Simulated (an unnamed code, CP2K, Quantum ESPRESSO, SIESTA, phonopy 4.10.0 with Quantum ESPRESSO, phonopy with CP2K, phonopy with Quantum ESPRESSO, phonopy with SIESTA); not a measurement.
**NiTe2 (Melonite): modes at Γ in several programs**

Is this structure of NiTe2 (Melonite) stable at the zone centre, and do the programs agree?

Calculated with Quantum ESPRESSO 7.5; DFT LDA, scalar-relativistic, plane waves, JTH PAW pseudopotentials (first level).

The database entry behind the starting cell differs from later determinations by our own check (c about 0.7 % long), so it need not match the best structure at ambient conditions.

## (1) Set-up

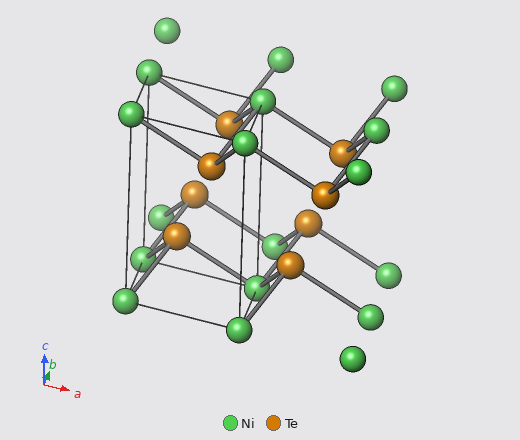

The cell as given, slightly off an axis (nickel green, tellurium orange). 2×2×1 cells are drawn. Bonds to atoms that aren't drawn are left out. Some periodic images of atoms are drawn too.

## (2) A probe with smearing

A cheap run with smearing and empty bands tells whether the crystal has a gap, which sets the smearing width and the k meshes later on.

This step: DFT LDA, scalar-relativistic, plane waves, PAW; PAW set soft_1 (unnamed code).

File input.yaml:

```yaml
crystal:
  lattice:
    - [3.861, 0.0, 0.0]
    - [-1.9305, 3.34372408, 0.0]
    - [0.0, 0.0, 5.297]
  atoms:
    - { symbol: Ni, position: [0.0, 0.0, 0.0] }
    - { symbol: Te, position: [0.33333333, 0.66666667, 0.25] }
    - { symbol: Te, position: [0.66666667, 0.33333333, 0.75] }
kpoints:
  mp_grid: { grid: [6, 6, 4] }
hamiltonian:
  xc: lda
  pseudopotentials: { kind: paw, paw: { folder: soft_1 }, xc_functional: pbe }
scf:
  occupations: { method: gaussian, width: 0.1 }
output:
  forces: true
  stress: true
  eigenvalues: true
```

Started as:

```sh
$ dft run input.yaml --threads 4 --pin off --max-ram 9216MiB --backend cpu --events-out ev --progress --plain --runs-dir out
```

Numbers of over 12 decimals in the logs are rounded to 6 here.

The log of the run:

```text
Engine: dft, aarch64-unknown-linux-gnu
Pseudopotentials: kind: paw
Pseudopotential: Ni, paw, valence charge 18, recommended cutoff 420 eV (normal), soft_1/Ni.paw
Pseudopotential: Te, paw, valence charge 16, recommended cutoff 420 eV (normal), soft_1/Te.paw
Functional definition: SPW92
  exchange = slater_x
  correlation = pw_c
Crystal: 3 atoms, lattice volume = 68.385 Å³
Basis set: ecut = 420 eV, 1325 PW (Γ)
Bands: 30, of which v1, the nominal top of the filled ones, is band 25 counted from 1 (24 counted from 0)
Symmetry: 12 space group operations
Space group: P-3m1 (ITA 164), of the structure as read, at distance tolerance 4.1e-5 Å
k-points: 24 of 144
Non-local potential: Ni, projectors of the file, l = 0: 3, l = 1: 2, l = 2: 3, l = 3: 1
Non-local potential: Te, projectors of the file, l = 0: 2, l = 1: 2, l = 2: 2, l = 3: 1
[...]
E_closure    = 0.000000  (closes the sum)
  Σ components = -19428.673957   (vs F -19428.673957, Δ=0.00e0)
--- Forces (eV/Å), atoms counted from 1 ---
  atom   1  Ni     0.00000000     0.00000000     0.00000000
  atom   2  Te    -0.00000000     0.00000000    -0.44827949
  atom   3  Te     0.00000000    -0.00000000     0.44827949
  max |Σ_I F_I| component: 4.63e-18 eV/Å
--- Stress (GPa, compression-positive) ---
       -5.427116       0.000000      -0.000000
        0.000000      -5.427116       0.000000
       -0.000000      -0.000000      -5.748389
  P = ⅓ Tr σ = -5.5342 GPa (-55.342 kbar)
--- Band table (eV; the first three rows and the last of 24) ---
  k-point 0: bands = [... 21 lower, 10.2513, 12.1808, 12.1808, 12.8211, 12.8211, 14.1485, 15.4930, 17.2270, ... 1 higher]
  k-point 1: bands = [... 21 lower, 10.2428, 11.8506, 11.8506, 12.7459, 13.2293, 13.2293, 15.8704, 17.7118, ... 1 higher]
  k-point 2: bands = [... 21 lower, 10.0734, 11.1064, 11.6327, 11.6327, 13.5423, 13.5423, 16.5341, 17.3564, ... 1 higher]
  k-point 23: bands = [... 21 lower, 9.3784, 9.9381, 10.2171, 10.2171, 13.9429, 13.9429, 18.6933, 18.6933, ... 1 higher]
[key lines of the parts left out:]
SCF converged after 14 iterations
Free energy (F): -19428.673957 eV
Fermi energy:    11.905673 eV
```

It took 1.1 s on 4 threads of Arm Neoverse V2, shared host; peak memory 0.35 GiB.

Numbers from this step:

| Item | Value |
| --- | --- |
| pressure | -5.534 GPa |
| volume per atom | 22.79 Å³ |
| gap on the k-mesh | 0 eV |

No gap opens on this mesh, so smearing is kept; the start stands at -5.5 GPa.

## (3) The level's own cell, Quantum ESPRESSO LDA

A level has its own equilibrium cell, which is sought here; levels that aren't relaxed below take the first one's cell. Plane waves with JTH PAW potentials: the basis doesn't move with the atoms and converges with the cutoff.

This step: DFT LDA, scalar-relativistic, plane waves, JTH PAW pseudopotentials (Quantum ESPRESSO 7.5).

File relax.py:

```python
import os
import numpy as np
from ase.io import read, write
from ase.calculators.espresso import Espresso, EspressoProfile
from ase.constraints import FixSymmetry
from ase.optimize import BFGS
from ase.filters import FrechetCellFilter

def calculator(label):
    return Espresso(profile=EspressoProfile(command='mpirun -n 4 pw.x -nk 4', pseudo_dir=os.path.abspath('pseudo')), directory=label,
                    pseudopotentials={'Ni': 'Ni.upf', 'Te': 'Te.upf'}, kpts=(12, 12, 8),
                    input_data=dict(ecutwfc=68.0, ecutrho=340.0, occupations='smearing', smearing='fd', degauss=0.00735, conv_thr=1e-10,
                                    mixing_beta=0.7, electron_maxstep=200, tprnfor=True, tstress=True, disk_io='none'))

atoms = read('POSCAR')
atoms.set_constraint(FixSymmetry(atoms, symprec=1e-3))
atoms.calc = calculator('relax')
opt = BFGS(FrechetCellFilter(atoms), trajectory='relax.traj')
if not opt.run(fmax=0.002, steps=80):
    raise RuntimeError('relaxation not converged')
print('cell', atoms.cell.cellpar().round(4), 'volume per atom', round(atoms.get_volume() / len(atoms), 4))
```

File POSCAR:

```
Ni Te
 1.0000000000000000
     3.8610000000000002    0.0000000000000000    0.0000000000000000
    -1.9305000000000001    3.3437240799999999    0.0000000000000000
     0.0000000000000000    0.0000000000000000    5.2969999999999997
 Ni  Te 
   1   2
Direct
  0.0000000000000000  0.0000000000000000  0.0000000000000000
  0.3333333299999999  0.6666666700000000  0.2500000000000000
  0.6666666699999999  0.3333333300000000  0.7499999999999999
```

Started as:

```sh
$ python relax.py
```

The log of the run:

```text
[banners, grids, parts of the stress and lines that vanish by symmetry left out]
[clock times left out]
Step          Energy          fmax
BFGS:    0   -15330.928151        0.847660
BFGS:    1   -15330.948706        0.703653
BFGS:    2   -15330.966663        0.319458
BFGS:    3   -15330.970208        0.260676
[...]
BFGS:   11   -15330.974189        0.015875
BFGS:   12   -15330.974665        0.001565
cell [  3.7995   3.7995   5.0454  90.      90.     120.    ] volume per atom 21.0264
```

Step by step:

| step | energy less that of the first step (eV) | largest force (eV/Å) | volume (Å³) |
| --- | --- | --- | --- |
| 1 | 0.0000 | 0.2636 | 68.38 |
| 2 | -0.0206 | 0.1533 | 67.59 |
| 3 | -0.0385 | 0.3262 | 64.42 |
| 4 | -0.0421 | 0.2662 | 64.52 |
| 5 | -0.0494 | 0.0526 | 64.26 |
| 6 | -0.0473 | 0.0547 | 63.61 |
| 7 | -0.0449 | 0.0546 | 63.24 |
| 8 | -0.0436 | 0.0305 | 63.05 |
| 9 | -0.0430 | 0.0006 | 62.92 |
| 10 | -0.0432 | 0.0293 | 62.83 |
| 11 | -0.0446 | 0.0306 | 62.90 |
| 12 | -0.0460 | 0.0119 | 63.03 |
| 13 | -0.0465 | 0.0016 | 63.08 |

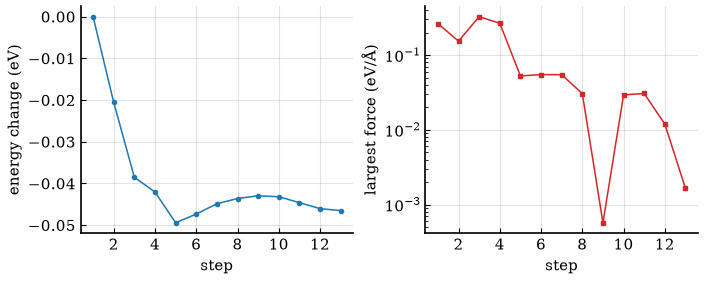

Energy and largest force along the relaxation.

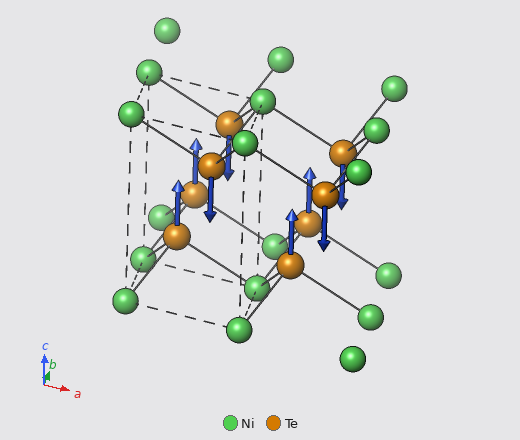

Displacements in the relaxation, exaggerated, measured against the changing cell; the longest in the cell stands for 0.03 Å. Bonds to atoms that aren't drawn are left out. 2×2×1 cells are drawn. Some periodic images of atoms are drawn too.

| conventional cell, symmetrised | before | after | change |
| --- | --- | --- | --- |
| a (Å) | 3.861 | 3.800 | -1.6 % |
| b (Å) | 3.861 | 3.800 | -1.6 % |
| c (Å) | 5.297 | 5.045 | -4.7 % |
| volume (Å³/atom) | 22.79 | 21.03 | -7.8 % |

The atoms that moved most (Å, as changes of fractional coordinates times the final cell):

| atom | dx | dy | dz | length |
| --- | --- | --- | --- | --- |
| Te2 | 0.000 | 0.000 | 0.034 | 0.034 |
| Te3 | 0.000 | 0.000 | -0.034 | 0.034 |

Final coordinates:

```xyz
3
Lattice="3.7995 0.0000 0.0000 -1.8998 3.2905 0.0000 0.0000 0.0000 5.0454" Properties=species:S:1:pos:R:3 pbc="T T T"
Ni    0.0000    0.0000    0.0000
Te    0.0000    2.1937    1.2950
Te    1.8998    1.0968    3.7505
```

Numbers from this step:

```
volume per atom : 21.03 Å³
```

The cutoff is raised for this step, since the stress converges more slowly than the forces and a low one would shrink the cell.

## (4) Displaced cells, Quantum ESPRESSO LDA (own cell)

At the zone centre all cells move alike, so single atoms of the unit cell are moved, by 0.03 Å along the few directions that symmetry leaves unlike.

File forces.py:

```python
import os
import numpy as np
from ase.io import read, write
from ase.calculators.espresso import Espresso, EspressoProfile
from glob import glob

def calculator(label):
    return Espresso(profile=EspressoProfile(command='mpirun -n 4 pw.x -nk 4', pseudo_dir=os.path.abspath('pseudo')), directory=label,
                    pseudopotentials={'Ni': 'Ni.upf', 'Te': 'Te.upf'}, kpts=(12, 12, 8),
                    input_data=dict(ecutwfc=50.0, ecutrho=250.0, occupations='smearing', smearing='fd', degauss=0.00735, conv_thr=1e-10,
                                    mixing_beta=0.7, electron_maxstep=200, tprnfor=True, tstress=False, disk_io='none'))

forces = []
for name in sorted(glob('POSCAR-*')):
    atoms = read(name, format='vasp')
    atoms.calc = calculator(name.replace('POSCAR', 'disp'))
    forces.append(atoms.get_forces())
    print(name, 'energy', round(atoms.get_potential_energy(), 6), 'eV  largest force', round(float(abs(forces[-1]).max()), 5), 'eV/A', flush=True)
np.save('forces.npy', np.array(forces))
```

File POSCAR:

```
Ni Te
 1.0000000000000000
     3.7995260855997230    0.0000000000000000    0.0000000000000000
    -1.8997630677998616    3.2904860980372503    0.0000000000000000
     0.0000000000000000    0.0000000000000000    5.0454089999999994
 Ni  Te 
   1   2
Direct
  0.0000000000000000  0.0000000000000000  0.0000000000000000
  0.3333333333333333  0.6666666666666666  0.2566604000000001
  0.6666666666666666  0.3333333333333333  0.7433396000000001
```

File displace.py:

```python
import phonopy
from phonopy.interface.calculator import read_crystal_structure, write_supercells_with_displacements

cell, info = read_crystal_structure('POSCAR', interface_mode='vasp')
ph = phonopy.Phonopy(cell, supercell_matrix=[1, 1, 1], primitive_matrix='P')
ph.generate_displacements(distance=0.03)
write_supercells_with_displacements('vasp', ph.supercell, ph.supercells_with_displacements)
ph.save('phonopy_disp.yaml')
print(len(ph.supercells_with_displacements), 'displaced supercells of', len(ph.supercell), 'atoms')
```

Started as:

```sh
$ python displace.py
$ python forces.py
```

The log of the run:

```text
POSCAR-001 energy -15330.604089 eV  largest force 0.20074 eV/A
POSCAR-002 energy -15330.605167 eV  largest force 0.18199 eV/A
POSCAR-003 energy -15330.605073 eV  largest force 0.18951 eV/A
```

The largest force components lie between 0.18 and 0.20 eV/Å. The forces are taken at 50 Ry, well under the cutoff of the relaxation, so they carry a larger basis error.

## (5) From forces to phonons, Quantum ESPRESSO LDA (own cell)

Forces over shifts give the constants, symmetry fills in the rest, and the drift of the forces is removed so that the acoustic modes vanish at Γ.

File phonons.py:

```python
import numpy as np
import phonopy

ph = phonopy.load('phonopy_disp.yaml', produce_fc=False, is_nac=False)
f = np.load('forces.npy')
ph.forces = f - f.mean(axis=1, keepdims=True)
ph.produce_force_constants()
ph.symmetrize_force_constants()
ph.run_qpoints([[0, 0, 0]])
print('THz', np.round(ph.qpoints.frequencies[0], 3))
ph.set_irreps([0, 0, 0], degeneracy_tolerance=0.05)
ph.show_irreps()
```

Started as:

```sh
$ python phonons.py
```

The log of the run:

```text
THz [-0.     0.     0.     2.868  2.868  4.654  6.551  7.098  7.098]

-------------------------------
  Irreducible representations
-------------------------------
q-point: [0. 0. 0.]
Point group: -3m
Point group at q-point: -3m

Original rotation matrices:

     1         2         3         4         5         6
 --------  --------  --------  --------  --------  --------
  1  0  0  -1  0  0   0 -1  0   0  1  0  -1  1  0   1 -1  0
  0  1  0   0 -1  0   1 -1  0  -1  1  0  -1  0  0   1  0  0
  0  0  1   0  0 -1   0  0  1   0  0 -1   0  0  1   0  0 -1

     7         8         9        10        11        12
 --------  --------  --------  --------  --------  --------
  0  1  0   0 -1  0   1 -1  0  -1  1  0  -1  0  0   1  0  0
  1  0  0  -1  0  0   0 -1  0   0  1  0  -1  1  0   1 -1  0
  0  0 -1   0  0  1   0  0 -1   0  0  1   0  0 -1   0  0  1

Transformation matrix:

 1.000  0.000  0.000
 0.000  1.000  0.000
 0.000  0.000  1.000

Rotation matrices after transformation matrix:

     E         i        C3        S6        C3        S6
 --------  --------  --------  --------  --------  --------
  1  0  0  -1  0  0   0 -1  0   0  1  0  -1  1  0   1 -1  0
  0  1  0   0 -1  0   1 -1  0  -1  1  0  -1  0  0   1  0  0
  0  0  1   0  0 -1   0  0  1   0  0 -1   0  0  1   0  0 -1

    C2'       sgd       C2'       sgd       C2'       sgd
 --------  --------  --------  --------  --------  --------
  0  1  0   0 -1  0   1 -1  0  -1  1  0  -1  0  0   1  0  0
  1  0  0  -1  0  0   0 -1  0   0  1  0  -1  1  0   1 -1  0
  0  0 -1   0  0  1   0  0 -1   0  0  1   0  0 -1   0  0  1

Character table:

  1 (  -0.000): Not found. Try adjusting tolerance value in IRREPS.
    ( 3,   0.0) ( 3, 180.0) ( 0,   0.0) ( 0,   0.0) ( 0,   0.0) ( 0,   0.0)
    ( 1, 180.0) ( 1,   0.0) ( 1, 180.0) ( 1,   0.0) ( 1, 180.0) ( 1,   0.0)

  4 (   2.868): Eg
    ( 2,   0.0) ( 2,   0.0) ( 1, 180.0) ( 1, 180.0) ( 1, 180.0) ( 1, 180.0)
    ( 0,   0.0) ( 0,   0.0) ( 0,   0.0) ( 0,   0.0) ( 0,   0.0) ( 0,   0.0)

  6 (   4.654): A1g
    ( 1,   0.0) ( 1,   0.0) ( 1,   0.0) ( 1,   0.0) ( 1,   0.0) ( 1,   0.0)
    ( 1,   0.0) ( 1,   0.0) ( 1,   0.0) ( 1,   0.0) ( 1,   0.0) ( 1,   0.0)

  7 (   6.551): A2u
    ( 1,   0.0) ( 1, 180.0) ( 1,   0.0) ( 1, 180.0) ( 1,   0.0) ( 1, 180.0)
    ( 1, 180.0) ( 1,   0.0) ( 1, 180.0) ( 1,   0.0) ( 1, 180.0) ( 1,   0.0)

  8 (   7.098): Eu
    ( 2,   0.0) ( 2, 180.0) ( 1, 180.0) ( 1,   0.0) ( 1, 180.0) ( 1,   0.0)
    ( 0,   0.0) ( 0,   0.0) ( 0,   0.0) ( 0,   0.0) ( 0,   0.0) ( 0,   0.0)
```

Worked out from the results:

- highest optical zone-centre mode (no LO-TO term): 236.8 cm⁻¹
- lowest optical zone-centre mode: 95.66 cm⁻¹

No LO-TO term; unit eigenvectors of the mass-weighted matrix. The modes at Γ (shares of kinetic energy by element, %):

| mode | frequency (cm⁻¹) | Ni % | Te % |
| --- | --- | --- | --- |
| 1 | 0.0 | 19 | 81 |
| 2 | 0.0 | 19 | 81 |
| 3 | 0.0 | 19 | 81 |
| 4 | 95.7 | 0 | 100 |
| 5 | 95.7 | 0 | 100 |
| 6 | 155.2 | 0 | 100 |
| 7 | 218.5 | 81 | 19 |
| 8 | 236.8 | 81 | 19 |
| 9 | 236.8 | 81 | 19 |

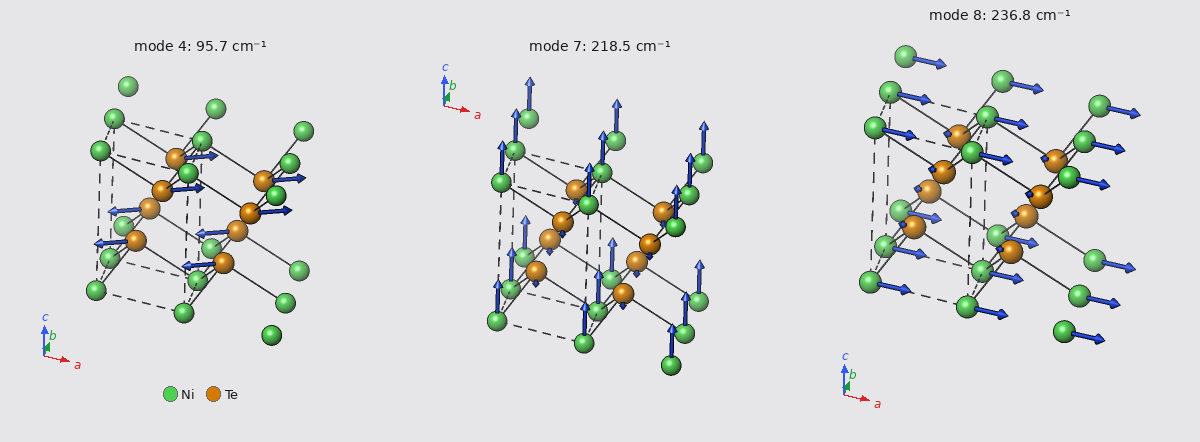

Displacement patterns of modes 4, 7 and 8 at Γ; arrows are exaggerated. Bonds to atoms that aren't drawn are left out. 2×2×1 cells are drawn. Some periodic images of atoms are drawn too.

The lowest optical mode at Γ lies at 96 cm⁻¹.

## (6) Relaxing the cell, SIESTA LDA SZP

A level has its own equilibrium cell, which is sought here; levels that aren't relaxed below take the first one's cell. Strictly confined atomic orbitals (SZP) keep the basis small; forces then carry an error of the basis and a ripple from the real-space grid.

This step: DFT LDA, numerical atomic orbitals (SZP), PseudoDojo norm-conserving pseudopotentials converted to PSML (SIESTA 5.4.2).

File relax.py:

```python
import os
import numpy as np
from ase.io import read, write
from ase.units import Rydberg
from ase.calculators.siesta import Siesta
from ase.calculators.siesta.parameters import Species
from ase.constraints import FixSymmetry
from ase.optimize import BFGS
from ase.filters import FrechetCellFilter

def calculator(label):
    return Siesta(label='siesta', directory=label, command='mpirun -n 4 siesta < PREFIX.fdf > PREFIX.out', xc='PW92', basis_set='SZP',
                  energy_shift=0.01 * Rydberg, mesh_cutoff=800 * Rydberg, spin='non-polarized', pseudo_path=os.path.abspath('pseudo'), symlink_pseudos=True,
                  species=[Species(symbol=e, basis_set='SZP', pseudopotential=e + '.psml') for e in ['Ni', 'Te']],
                  fdf_arguments={'kgrid.MonkhorstPack': ['12 0 0 0.0', '0 12 0 0.0', '0 0 8 0.0'], 'SCF.DM.Tolerance': 1e-6, 'MaxSCFIterations': 200, 'SCF.MustConverge': True,
                                 'ElectronicTemperature': '0.1 eV', 'SCF.Mixer.Weight': 0.2, 'SCF.Mixer.History': 8, 'Diag.ParallelOverK': True,
                                 'Grid.CellSampling': ['0.5 0.5 0.0', '0.5 0.0 0.5', '0.0 0.5 0.5']})

atoms = read('POSCAR')
atoms.set_constraint(FixSymmetry(atoms, symprec=1e-3))
atoms.calc = calculator('relax')
opt = BFGS(FrechetCellFilter(atoms), trajectory='relax.traj')
if not opt.run(fmax=0.002, steps=80):
    raise RuntimeError('relaxation not converged')
print('cell', atoms.cell.cellpar().round(4), 'volume per atom', round(atoms.get_volume() / len(atoms), 4))
```

POSCAR is that of step 4.

Started as:

```sh
$ python relax.py
```

The log of the run:

```text
[clock times left out]
Step          Energy          fmax
BFGS:    0   -10253.211538        0.309284
BFGS:    1   -10253.215044        0.241983
BFGS:    2   -10253.220561        0.131064
BFGS:    3   -10253.221219        0.123918
BFGS:    4   -10253.223647        0.088733
BFGS:    5   -10253.224202        0.062089
[...]
BFGS:    9   -10253.224846        0.011560
BFGS:   10   -10253.224859        0.002589
BFGS:   11   -10253.224859        0.000334
cell [  3.7698   3.7698   5.1402  90.      90.     120.    ] volume per atom 21.088
```

The steps of the relaxation:

| step | energy less that of the first step (eV) | largest force (eV/Å) | volume (Å³) |
| --- | --- | --- | --- |
| 1 | 0.0000 | 0.3093 | 63.08 |
| 2 | -0.0035 | 0.2272 | 63.17 |
| 3 | -0.0090 | 0.0246 | 63.42 |
| 4 | -0.0097 | 0.0467 | 63.40 |
| 5 | -0.0121 | 0.0876 | 63.16 |
| 6 | -0.0127 | 0.0612 | 63.03 |
| 7 | -0.0129 | 0.0276 | 63.00 |
| 8 | -0.0131 | 0.0042 | 63.03 |
| 9 | -0.0132 | 0.0154 | 63.14 |
| 10 | -0.0133 | 0.0114 | 63.23 |
| 11 | -0.0133 | 0.0025 | 63.26 |
| 12 | -0.0133 | 0.0003 | 63.26 |

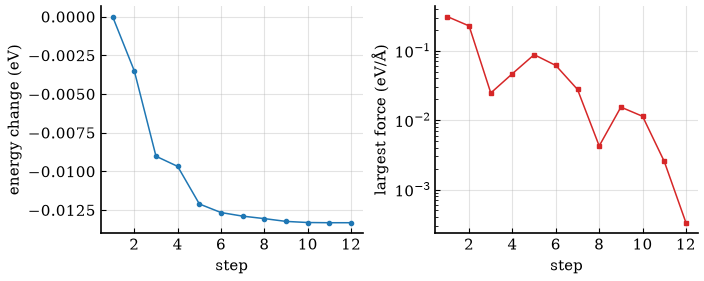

Energy and largest force along the relaxation.

| conventional cell, symmetrised | before | after | change |
| --- | --- | --- | --- |
| a (Å) | 3.800 | 3.770 | -0.8 % |
| b (Å) | 3.800 | 3.770 | -0.8 % |
| c (Å) | 5.045 | 5.140 | +1.9 % |
| volume (Å³/atom) | 21.03 | 21.09 | +0.3 % |

The atoms that moved most (Å, as changes of fractional coordinates times the final cell):

| atom | dx | dy | dz | length |
| --- | --- | --- | --- | --- |
| Te2 | 0.000 | 0.000 | 0.018 | 0.018 |
| Te3 | 0.000 | 0.000 | -0.018 | 0.018 |

Final coordinates:

```xyz
3
Lattice="3.7698 0.0000 0.0000 -1.8849 3.2648 0.0000 0.0000 0.0000 5.1402" Properties=species:S:1:pos:R:3 pbc="T T T"
Ni    0.0000    0.0000    0.0000
Te    0.0000    2.1765    1.3370
Te    1.8849    1.0883    3.8032
```

Worked out from the results:

```
volume per atom : 21.09 Å³
```

Its volume is 0.3 % above that of the first level.

## (7) Forces on displaced atoms, SIESTA LDA SZP (own cell)

File forces.py:

```python
import os
import numpy as np
from ase.io import read, write
from ase.units import Rydberg
from ase.calculators.siesta import Siesta
from ase.calculators.siesta.parameters import Species
from glob import glob

def calculator(label):
    return Siesta(label='siesta', directory=label, command='mpirun -n 4 siesta < PREFIX.fdf > PREFIX.out', xc='PW92', basis_set='SZP',
                  energy_shift=0.01 * Rydberg, mesh_cutoff=800 * Rydberg, spin='non-polarized', pseudo_path=os.path.abspath('pseudo'), symlink_pseudos=True,
                  species=[Species(symbol=e, basis_set='SZP', pseudopotential=e + '.psml') for e in ['Ni', 'Te']],
                  fdf_arguments={'kgrid.MonkhorstPack': ['12 0 0 0.0', '0 12 0 0.0', '0 0 8 0.0'], 'SCF.DM.Tolerance': 1e-6, 'MaxSCFIterations': 200, 'SCF.MustConverge': True,
                                 'ElectronicTemperature': '0.1 eV', 'SCF.Mixer.Weight': 0.2, 'SCF.Mixer.History': 8, 'Diag.ParallelOverK': True,
                                 'Grid.CellSampling': ['0.5 0.5 0.0', '0.5 0.0 0.5', '0.0 0.5 0.5']})

forces = []
for name in sorted(glob('POSCAR-*')):
    atoms = read(name, format='vasp')
    atoms.calc = calculator(name.replace('POSCAR', 'disp'))
    forces.append(atoms.get_forces())
    print(name, 'energy', round(atoms.get_potential_energy(), 6), 'eV  largest force', round(float(abs(forces[-1]).max()), 5), 'eV/A', flush=True)
np.save('forces.npy', np.array(forces))
```

File POSCAR:

```
Ni Te
 1.0000000000000000
     3.7698356013331296    0.0000000000000000    0.0000000000000000
    -1.8849178006665648    3.2647733988454757    0.0000000000000000
     0.0000000000000000    0.0000000000000000    5.1402089000000002
 Ni  Te 
   1   2
Direct
  0.0000000000000000  0.0000000000000000  0.0000000000000000
  0.3333333333333334  0.6666666666666667  0.2601045000000000
  0.6666666666666666  0.3333333333333334  0.7398955000000000
```

displace.py is that of step 4.

Started as:

```sh
$ python displace.py
$ python forces.py
```

The log of the run:

```text
POSCAR-001 energy -10253.167151 eV  largest force 0.19924 eV/A
POSCAR-002 energy -10253.166984 eV  largest force 0.21983 eV/A
POSCAR-003 energy -10253.168105 eV  largest force 0.22945 eV/A
```

Numbers from this step:

```
net force left over, by displaced cell : 4.40e-4, 5.00e-5, 2.30e-4 eV/Å
```

The largest force components lie between 0.20 and 0.23 eV/Å.

(Continued in part 2 of 2.)

[Host names and launcher messages were left out of these logs when they were recorded.]

[Logs are printed without paths, hosts, clocks, repeated set-up lines and the standing remarks that a program may print on its own settings, such as how far it seeks lower states.]

[Hosts, paths, dates, database ids (printed as entryN), source tags and the programs' standing remarks are cut or masked in the printed files.]
